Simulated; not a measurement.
# Formation energy of O_i in SrO

An O interstitial, placed in a void with 8 neighbours (O_i) in SrO (Fm3̄m), in a supercell of 54 atoms. The energies are HSE06 results of an electronic-structure code. Zero on the horizontal axis is the valence edge.

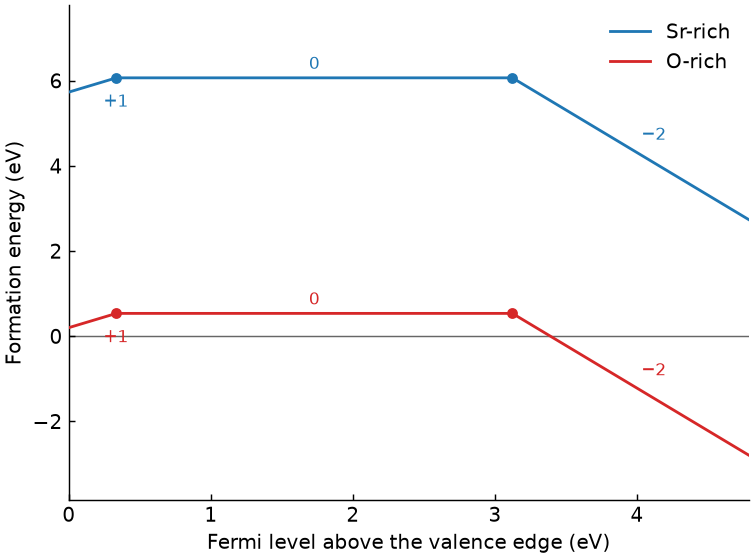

From the valence edge to the conduction edge the lowest charge state goes +1 → 0 → −2. The transition levels are ε(+1/0) = 0.33 eV and ε(0/−2) = 3.12 eV, counted from the valence edge. −1 is never the lowest state: the defect goes from 0 straight to −2, which is called negative-U behaviour. Going from Sr-rich to O-rich conditions lowers all formation energies by 5.53 eV and leaves the transition levels where they are. Under O-rich conditions the energy falls below zero for some positions of the Fermi level, where the crystal would take up the defect by itself. Each limit is set by that element alone; where another compound of these elements is stable, the true range is narrower. Charge states from +1 to −2 were run. Only this site was run; in some charge states another one may be lower. The corrections for finite cell size reach 0.37 eV. The gap is 4.79 eV in HSE06.

Unless a measurement is named, the values are calculated.

Wall times in the study that this comes from, which may hold more runs than are used here, all on 8 threads of Arm Neoverse V2, shared host:

| run | level | formula | atoms | charge | k-mesh | cutoff | wall time |
| --- | --- | --- | --- | --- | --- | --- | --- |
| relaxation of atoms | HSE06 | Sr27O28 | 55 | -2 | 1×1×1 | 420 eV | 1.9 min |
| relaxation of atoms | HSE06, spin-polarised | Sr27O28 | 55 | -2 | 1×1×1 | 420 eV | 9.1 min |
| relaxation of atoms | HSE06, spin-polarised | Sr27O28 | 55 | -1 | 1×1×1 | 420 eV | 6.6 min |
| relaxation of atoms | HSE06 | Sr27O28 | 55 | 0 | 1×1×1 | 420 eV | 2.1 min |
| relaxation of atoms | HSE06, spin-polarised | Sr27O28 | 55 | 0 | 1×1×1 | 420 eV | 4.6 min |
| relaxation of atoms | HSE06, spin-polarised | Sr27O28 | 55 | +1 | 1×1×1 | 420 eV | 10 min |
| SCF, from a saved state | HSE06 | Sr27O28 | 55 | -2 | 1×1×1 | 420 eV | 2.1 min |
| SCF and fields at the nuclei, from a saved state | HSE06, spin-polarised | Sr27O28 | 55 | -2 | 1×1×1 | 420 eV | 6.6 min |
| SCF and fields at the nuclei, from a saved state | HSE06, spin-polarised | Sr27O28 | 55 | -1 | 1×1×1 | 420 eV | 5.3 min |
| SCF, from a saved state | HSE06 | Sr27O28 | 55 | 0 | 1×1×1 | 420 eV | 2 min |
| SCF and fields at the nuclei, from a saved state | HSE06, spin-polarised | Sr27O28 | 55 | 0 | 1×1×1 | 420 eV | 5.8 min |
| SCF and fields at the nuclei, from a saved state | HSE06, spin-polarised | Sr27O28 | 55 | +1 | 1×1×1 | 420 eV | 13 min |
| SCF and bands | HSE06 | SrO | 2 | 0 | 3×3×3 | 420 eV | 3.5 min |
| place-levels (post-processing) | HSE06 | Sr27O28 | 55 | 0 | – | – | 0.3 s |

Each time is that of one step. Some steps read the files of earlier runs, which need not all be listed here.
